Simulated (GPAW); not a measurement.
# LiCl: what the settings do to the optical spectrum

How far do the settings move the optical read-outs of LiCl? The cell comes from an older database entry, whose edges can differ from later determinations, mostly by under a per cent.

Program: GPAW 26.7.0. Level of theory: DFT, PBE, plane-wave PAW (GPAW data sets), scalar-relativistic, RPA, optical limit. Results are calculated unless marked as measured.

The database entry behind the starting cell differs from later determinations by our own check (0.1 to 0.3 % short, probably kX units), so it need not match the best structure at ambient conditions.

### Step 1. The structure

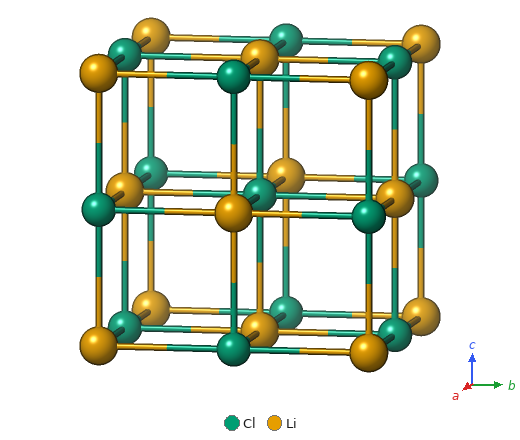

The starting structure, seen slightly off an axis (chlorine teal, lithium orange). This picture shows the conventional cell, with its axes. Some periodic images of atoms are drawn too.

Coordinates:

```cif
data_structure
_symmetry_space_group_name_H-M 'Fm-3m'
_symmetry_Int_Tables_number 225
_cell_length_a 5.1295
_cell_length_b 5.1295
_cell_length_c 5.1295
_cell_angle_alpha 90.000
_cell_angle_beta 90.000
_cell_angle_gamma 90.000
_cell_volume 134.97
loop_
_atom_site_label
_atom_site_type_symbol
_atom_site_symmetry_multiplicity
_atom_site_Wyckoff_symbol
_atom_site_fract_x
_atom_site_fract_y
_atom_site_fract_z
_atom_site_occupancy
Cl1 Cl 4 b 0.50000 0.00000 0.00000 1
Li1 Li 4 a 0.00000 0.00000 0.00000 1
```

### Step 2. Bands for the response

At the fixed density, many empty bands are solved on the mesh of the response, since the spectrum sums over them.

This step: DFT, PBE, plane-wave PAW (GPAW data sets), scalar-relativistic, bands at fixed density (GPAW 26.7.0).

Contents of nscf.py:

```python
from ase.dft.bandgap import bandgap
from gpaw import GPAW, FermiDirac

calc = GPAW('gs.gpw').fixed_density(kpts={'size': (12, 12, 12), 'gamma': True}, nbands=37, convergence={'bands': 31},
                                    occupations=FermiDirac(0.001), txt='nscf.txt')
print('gap (eV)', bandgap(calc, output=None)[0])
print('direct gap (eV)', bandgap(calc, direct=True, output=None)[0])
print('top band over the Fermi level (eV)', min(calc.get_eigenvalues(kpt=k)[30] for k in range(len(calc.get_ibz_k_points()))) - calc.get_fermi_level())
calc.write('full.gpw', mode='all')
```

On the command line:

```bash
OMP_NUM_THREADS=1 python nscf.py
```

Numbers of over 12 decimals in the logs are rounded to 6 here.

Log:

```text
Diagonalizing LCAO Hamiltonian
Converting LCAO to pw mode
convergence criteria:
- Maximum integral of absolute [eigenst]ate change: 4e-08 eV^2 / valence electron
maximum number of iterations: 150

SCF iterations
|iter     |      energy | eigst |  dens |
|iter:   1||             | +3.80 |       |
|iter:   2||             | +2.25 |       |
|iter:   3||             | +0.60 |       |
[...]
|iter:  10||             | -6.24 |       |
|iter:  11||             | -6.90 |       |
|iter:  12||             | -7.45c|       |
SCF steps: 12
  __  _  _
 | _ |_)|_||  |
 |__||  | ||/\| - 26.7.0

Versions:
  Python: 3.12.14
  ASE:    3.29.0
  Numpy:  2.5.5
  Scipy:  1.18.1
  Libxc:  7.0.0

Input parameters:
  mode=PW(ecut=500.0),
  convergence={'bands': 31},
  gpts=array([20, 20, 20]),
  kpts=MonkhorstPack(size=(12, 12, 12), gamma=True),
  maxiter=150,
  nbands=37,
  occupations=Occupations(name='fermi-dirac', width=0.001, fixmagmom=False),
  parallel={},
  xc=XC(name='PBE')

--- standard output ---
gap (eV) 6.319491
direct gap (eV) 6.323527
top band over the Fermi level (eV) 40.722291
```

It took 41 s on 1 thread of Arm Neoverse V1, shared host; peak memory 0.18 GiB.

Numbers from this step:

```
gap on the k-mesh      : 6.319 eV
direct gap on the mesh : 6.324 eV
```

### Step 3. Dielectric function, RPA

Transitions between filled and empty bands, summed over the zone, give the optical response, so mesh, band count and broadening shape it.

The induced potential is part of this response.

This step: DFT, PBE, plane-wave PAW (GPAW data sets), scalar-relativistic, RPA, optical limit (GPAW 26.7.0).

Contents of df.py:

```python
from gpaw.response.df import DielectricFunction

df = DielectricFunction('full.gpw', frequencies={'type': 'nonlinear', 'domega0': 0.03, 'omega2': 8},
                        ecut=50,
                        eta=0.15,
                        nbands=31,
                        txt='df.txt')
for direction in ['x']:
    df.get_dielectric_function(xc='RPA', direction=direction, filename=f'df_{direction}.csv')
```

On the command line:

```bash
OMP_NUM_THREADS=1 python df.py
```

Log:

```text
Using integrator: PointIntegrator
NonLinearFrequencyDescriptor(from 0.000 to 61.537 eV, 491 points)
Nonperiodic BCs:  [False False False]
Using integrator: PointIntegrator
NonLinearFrequencyDescriptor(from 0.000 to 61.537 eV, 491 points)
Nonperiodic BCs:  [False False False]

Calculating chi0 body with:
    Ground state adapter containing:
    Number of spins: 1
    Number of kpoints: 1728
    Number of irreducible kpoints: 72
    Number of completely occupied states: 4
    Number of partially occupied states: 4

    Linear response parametrization:
    q_c: [0.0, 0.0, 0.0]
[...]
Calculating chi0 optical extensions with:
    Ground state adapter containing:
    Number of spins: 1
    Number of kpoints: 1728
    Number of irreducible kpoints: 72
    Number of completely occupied states: 4
    Number of partially occupied states: 4

    Linear response parametrization:
    Number of frequency points: 491
    Planewave cutoff: 50.0
    Number of bands: 31
    Number of planewaves: 27
    Broadening (eta): 0.15
Integrating chi0 head and wings.

Symmetries of q_c:
    Direct symmetries (Uq -> q): 48
    Indirect symmetries (TUq -> q): 0
In total 48 allowed symmetries.

72 groups of equivalent kpoints. 95.833333% reduction.

Integral kind: spectral function wings
```

Run time: 5.3 s. Hardware: 1 thread; peak memory 0.19 GiB.

Numbers from this step:

| Property | Result |
| --- | --- |
| electronic dielectric constant ε∞, mean over x, y and z (by symmetry where fewer were run) | 2.734 |
| main peak of Im epsilon, first axis | 8.692 eV |

The Im ε, E ∥ x has structure finer than the step of the table below, so its rows give means over 1 eV, whole bins alone (the curve runs from 0 to 14.0 eV). Peaks (eV: height): 8.0: 3.80, 8.7: 4.19, 11.0: 3.34, 11.9: 3.26.

Values under the direct gap are tails of Lorentzian lines. The Im ε, E ∥ x by photon energy; means over each step:

| photon energy (eV) | Im ε, E ∥ x |
| --- | --- |
| 1 | 0.00544 |
| 2 | 0.0118 |
| 3 | 0.0205 |
| 4 | 0.0348 |
| 5 | 0.0650 |
| 6 | 0.210 |
| 7 | 1.73 |
| 8 | 3.33 |
| 9 | 3.73 |
| 10 | 3.02 |
| 11 | 2.93 |
| 12 | 3.01 |
| 13 | 2.79 |

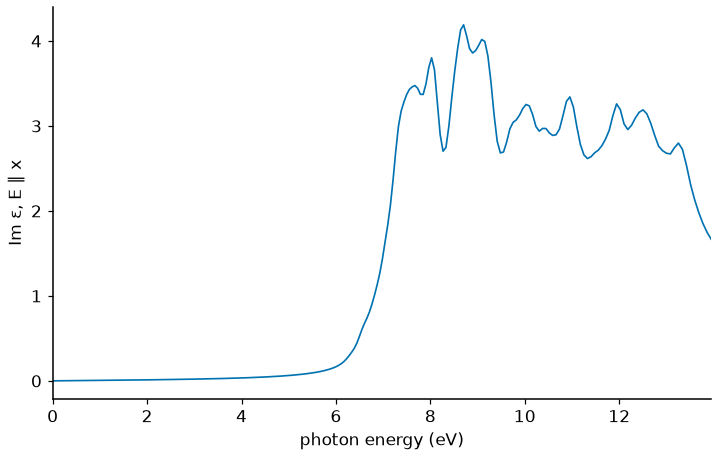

Im ε, E ∥ x, plotted against photon energy.

### Step 4. Scissors of 0.4 eV

The gap is opened by hand; the transitions move up and the static response falls.

Changes to df.py since step 3:

```diff
@@ -6,2 +6,3 @@
                         nbands=31,
+                        eshift=0.4,
                         txt='df.txt')
```

On the command line:

```bash
OMP_NUM_THREADS=1 python df.py
```

Log:

```text
Using integrator: PointIntegrator
NonLinearFrequencyDescriptor(from 0.000 to 61.537 eV, 491 points)
Nonperiodic BCs:  [False False False]
Using integrator: PointIntegrator
NonLinearFrequencyDescriptor(from 0.000 to 61.537 eV, 491 points)
Nonperiodic BCs:  [False False False]

Calculating chi0 body with:
    Ground state adapter containing:
    Number of spins: 1
    Number of kpoints: 1728
    Number of irreducible kpoints: 72
    Number of completely occupied states: 4
    Number of partially occupied states: 4

    Linear response parametrization:
    q_c: [0.0, 0.0, 0.0]
[...]
Calculating chi0 optical extensions with:
    Ground state adapter containing:
    Number of spins: 1
    Number of kpoints: 1728
    Number of irreducible kpoints: 72
    Number of completely occupied states: 4
    Number of partially occupied states: 4

    Linear response parametrization:
    Number of frequency points: 491
    Planewave cutoff: 50.0
    Number of bands: 31
    Number of planewaves: 27
    Broadening (eta): 0.15
Integrating chi0 head and wings.

Symmetries of q_c:
    Direct symmetries (Uq -> q): 48
    Indirect symmetries (TUq -> q): 0
In total 48 allowed symmetries.

72 groups of equivalent kpoints. 95.833333% reduction.

Integral kind: spectral function wings
```

The job ended after 5.3 s (1 thread; peak memory 0.19 GiB).

Numbers from this step:

| Item | Value |
| --- | --- |
| electronic dielectric constant ε∞, mean over x, y and z (by symmetry where fewer were run) | 2.674 |
| main peak of Im epsilon, first axis | 9.094 eV |

The Im ε has structure finer than the step of the table below, so its rows give means over 0.5 eV, whole bins alone (the curve runs from 0 to 14.0 eV). Peaks (eV: height): base run 8.03: 3.80, 8.70: 4.19, 10.95: 3.34, 11.94: 3.26; scissors of 0.4 eV 8.45: 3.79, 9.09: 4.21, 11.33: 3.34, 12.34: 3.26.

The runs together. Im ε against photon energy; means over each step:

| photon energy (eV) | base run | scissors of 0.4 eV |
| --- | --- | --- |
| 0.5 | 0.00265 | 0.00233 |
| 1.0 | 0.00541 | 0.00475 |
| 1.5 | 0.00839 | 0.00734 |
| 2.0 | 0.0117 | 0.0102 |
| 2.5 | 0.0156 | 0.0135 |
| 3.0 | 0.0204 | 0.0174 |
| 3.5 | 0.0264 | 0.0223 |
| 4.0 | 0.0344 | 0.0285 |
| 4.5 | 0.0458 | 0.0370 |
| 5.0 | 0.0634 | 0.0493 |
| 5.5 | 0.0949 | 0.0687 |
| 6.0 | 0.177 | 0.105 |
| 6.5 | 0.542 | 0.214 |
| 7.0 | 1.57 | 0.677 |
| 7.5 | 3.26 | 1.95 |
| 8.0 | 3.42 | 3.37 |
| 8.5 | 3.50 | 3.30 |
| 9.0 | 3.93 | 3.75 |
| 9.5 | 2.96 | 3.82 |
| 10.0 | 3.14 | 2.89 |
| 10.5 | 2.94 | 3.12 |
| 11.0 | 3.08 | 2.97 |
| 11.5 | 2.71 | 2.99 |
| 12.0 | 3.08 | 2.78 |
| 12.5 | 3.09 | 3.09 |
| 13.0 | 2.73 | 3.06 |
| 13.5 | 2.35 | 2.73 |

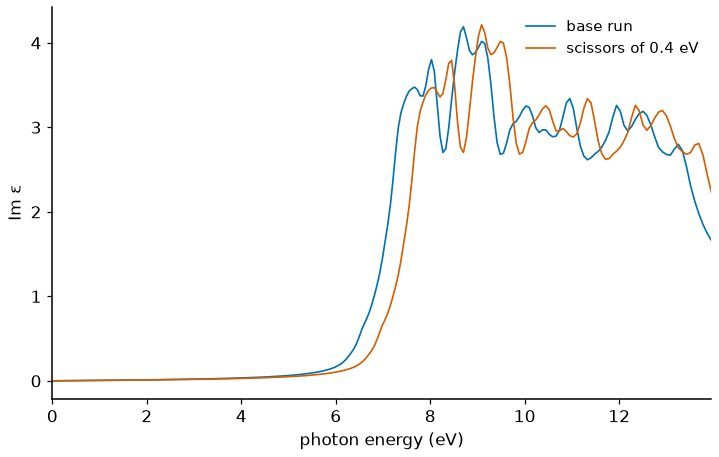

Im ε against photon energy.

ε∞ goes from 2.73 to 2.67 and the main peak goes from 8.69 to 9.09 eV, at about the same cost with the bands' step included (this step alone took 5.3 s, against 5.3 s).

### Step 5. Scissors of 0.8 eV

A scissors shift moves all empty bands up rigidly, as a cheap stand-in for the quasiparticle correction.

Changes to df.py since step 4:

```diff
@@ -6,3 +6,3 @@
                         nbands=31,
-                        eshift=0.4,
+                        eshift=0.8,
                         txt='df.txt')
```

On the command line:

```bash
OMP_NUM_THREADS=1 python df.py
```

Log:

```text
Using integrator: PointIntegrator
NonLinearFrequencyDescriptor(from 0.000 to 61.537 eV, 491 points)
Nonperiodic BCs:  [False False False]
Using integrator: PointIntegrator
NonLinearFrequencyDescriptor(from 0.000 to 61.537 eV, 491 points)
Nonperiodic BCs:  [False False False]

Calculating chi0 body with:
    Ground state adapter containing:
    Number of spins: 1
    Number of kpoints: 1728
    Number of irreducible kpoints: 72
    Number of completely occupied states: 4
    Number of partially occupied states: 4

    Linear response parametrization:
    q_c: [0.0, 0.0, 0.0]
[...]
Calculating chi0 optical extensions with:
    Ground state adapter containing:
    Number of spins: 1
    Number of kpoints: 1728
    Number of irreducible kpoints: 72
    Number of completely occupied states: 4
    Number of partially occupied states: 4

    Linear response parametrization:
    Number of frequency points: 491
    Planewave cutoff: 50.0
    Number of bands: 31
    Number of planewaves: 27
    Broadening (eta): 0.15
Integrating chi0 head and wings.

Symmetries of q_c:
    Direct symmetries (Uq -> q): 48
    Indirect symmetries (TUq -> q): 0
In total 48 allowed symmetries.

72 groups of equivalent kpoints. 95.833333% reduction.

Integral kind: spectral function wings
```

Run time: 5.6 s. Hardware: 1 thread; peak memory 0.19 GiB.

This step gave:

| Quantity | Value |
| --- | --- |
| electronic dielectric constant ε∞, mean over x, y and z (by symmetry where fewer were run) | 2.618 |
| main peak of Im epsilon, first axis | 9.493 eV |

The Im ε has structure finer than the step of the table below, so its rows give means over 1 eV, whole bins alone (the curve runs from 0 to 14.0 eV). Peaks (eV: height): base run 8.0: 3.80, 8.7: 4.19, 11.0: 3.34, 11.9: 3.26; scissors of 0.8 eV 8.8: 3.80, 9.5: 4.22, 11.7: 3.33, 12.8: 3.27.

The runs together. The Im ε by photon energy; means over each step:

| photon energy (eV) | base run | scissors of 0.8 eV |
| --- | --- | --- |
| 1 | 0.00544 | 0.00421 |
| 2 | 0.0118 | 0.00899 |
| 3 | 0.0205 | 0.0152 |
| 4 | 0.0348 | 0.0243 |
| 5 | 0.0650 | 0.0402 |
| 6 | 0.210 | 0.0770 |
| 7 | 1.73 | 0.324 |
| 8 | 3.33 | 2.29 |
| 9 | 3.73 | 3.43 |
| 10 | 3.02 | 3.51 |
| 11 | 2.93 | 3.05 |
| 12 | 3.01 | 2.91 |
| 13 | 2.79 | 3.09 |

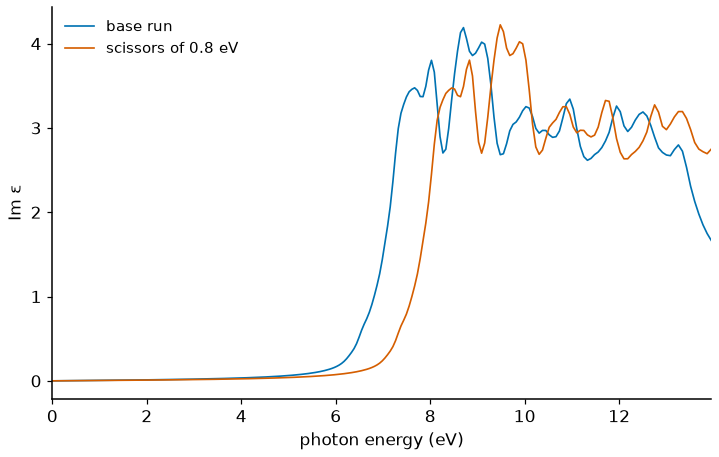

Im ε against photon energy.

ε∞ goes from 2.73 to 2.62 and the main peak goes from 8.69 to 9.49 eV, at about the same cost with the bands' step included (this step alone took 5.6 s, against 5.3 s).

### Step 6. Scissors of 1.2 eV

Changes to df.py since step 5:

```diff
@@ -6,3 +6,3 @@
                         nbands=31,
-                        eshift=0.8,
+                        eshift=1.2,
                         txt='df.txt')
```

On the command line:

```bash
OMP_NUM_THREADS=1 python df.py
```

Log:

```text
Using integrator: PointIntegrator
NonLinearFrequencyDescriptor(from 0.000 to 61.537 eV, 491 points)
Nonperiodic BCs:  [False False False]
Using integrator: PointIntegrator
NonLinearFrequencyDescriptor(from 0.000 to 61.537 eV, 491 points)
Nonperiodic BCs:  [False False False]

Calculating chi0 body with:
    Ground state adapter containing:
    Number of spins: 1
    Number of kpoints: 1728
    Number of irreducible kpoints: 72
    Number of completely occupied states: 4
    Number of partially occupied states: 4

    Linear response parametrization:
    q_c: [0.0, 0.0, 0.0]
[...]
Calculating chi0 optical extensions with:
    Ground state adapter containing:
    Number of spins: 1
    Number of kpoints: 1728
    Number of irreducible kpoints: 72
    Number of completely occupied states: 4
    Number of partially occupied states: 4

    Linear response parametrization:
    Number of frequency points: 491
    Planewave cutoff: 50.0
    Number of bands: 31
    Number of planewaves: 27
    Broadening (eta): 0.15
Integrating chi0 head and wings.

Symmetries of q_c:
    Direct symmetries (Uq -> q): 48
    Indirect symmetries (TUq -> q): 0
In total 48 allowed symmetries.

72 groups of equivalent kpoints. 95.833333% reduction.

Integral kind: spectral function wings
```

Run time: 5.5 s. Hardware: 1 thread; peak memory 0.19 GiB.

Numbers from this step:

* electronic dielectric constant ε∞, mean over x, y and z (by symmetry where fewer were run): 2.566
* main peak of Im epsilon, first axis: 9.893 eV

The Im ε has structure finer than the step of the table below, so its rows give means over 1 eV, whole bins alone (the curve runs from 0 to 14.0 eV). Peaks (eV: height): base run 8.0: 3.80, 8.7: 4.19, 11.0: 3.34, 11.9: 3.26; scissors of 1.2 eV 9.2: 3.80, 9.9: 4.21, 12.2: 3.32, 13.2: 3.27.

The runs together. Table of Im ε by photon energy; means over each step:

| photon energy (eV) | base run | scissors of 1.2 eV |
| --- | --- | --- |
| 1 | 0.00544 | 0.00374 |
| 2 | 0.0118 | 0.00793 |
| 3 | 0.0205 | 0.0132 |
| 4 | 0.0348 | 0.0208 |
| 5 | 0.0650 | 0.0331 |
| 6 | 0.210 | 0.0580 |
| 7 | 1.73 | 0.148 |
| 8 | 3.33 | 1.18 |
| 9 | 3.73 | 3.35 |
| 10 | 3.02 | 3.76 |
| 11 | 2.93 | 3.03 |
| 12 | 3.01 | 3.00 |
| 13 | 2.79 | 2.93 |

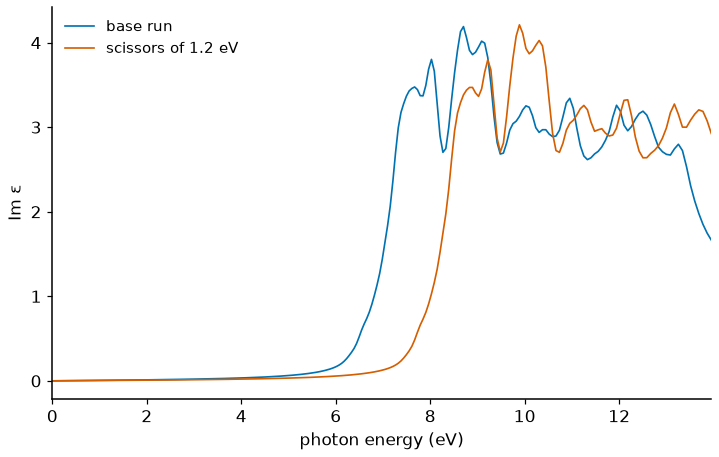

Im ε against photon energy.

ε∞ goes from 2.73 to 2.57 and the main peak goes from 8.69 to 9.89 eV, at about the same cost with the bands' step included (this step alone took 5.5 s, against 5.3 s).

### Step 7. Scissors of 1.6 eV

Changes to df.py since step 6:

```diff
@@ -6,3 +6,3 @@
                         nbands=31,
-                        eshift=1.2,
+                        eshift=1.6,
                         txt='df.txt')
```

On the command line:

```bash
OMP_NUM_THREADS=1 python df.py
```

Log:

```text
Using integrator: PointIntegrator
NonLinearFrequencyDescriptor(from 0.000 to 61.537 eV, 491 points)
Nonperiodic BCs:  [False False False]
Using integrator: PointIntegrator
NonLinearFrequencyDescriptor(from 0.000 to 61.537 eV, 491 points)
Nonperiodic BCs:  [False False False]

Calculating chi0 body with:
    Ground state adapter containing:
    Number of spins: 1
    Number of kpoints: 1728
    Number of irreducible kpoints: 72
    Number of completely occupied states: 4
    Number of partially occupied states: 4

    Linear response parametrization:
    q_c: [0.0, 0.0, 0.0]
[...]
Calculating chi0 optical extensions with:
    Ground state adapter containing:
    Number of spins: 1
    Number of kpoints: 1728
    Number of irreducible kpoints: 72
    Number of completely occupied states: 4
    Number of partially occupied states: 4

    Linear response parametrization:
    Number of frequency points: 491
    Planewave cutoff: 50.0
    Number of bands: 31
    Number of planewaves: 27
    Broadening (eta): 0.15
Integrating chi0 head and wings.

Symmetries of q_c:
    Direct symmetries (Uq -> q): 48
    Indirect symmetries (TUq -> q): 0
In total 48 allowed symmetries.

72 groups of equivalent kpoints. 95.833333% reduction.

Integral kind: spectral function wings
```

Run time: 5.4 s. Hardware: 1 thread; peak memory 0.19 GiB.

Numbers from this step:

```
electronic dielectric constant ε∞, mean over x, y and z (by symmetry where fewer were run) : 2.517
main peak of Im epsilon, first axis                                                        : 10.29 eV
```

(Continued in part 2 of 2.)

[Machine, clock and banner lines and Python warnings are left out of the logs.]

[Logs are printed without paths, hosts, clocks, repeated set-up lines and the standing remarks that a program may print on its own settings, such as how far it seeks lower states.]

[Hosts, paths, dates, database ids (printed as entryN), source tags and the programs' standing remarks are cut or masked in the printed files.]
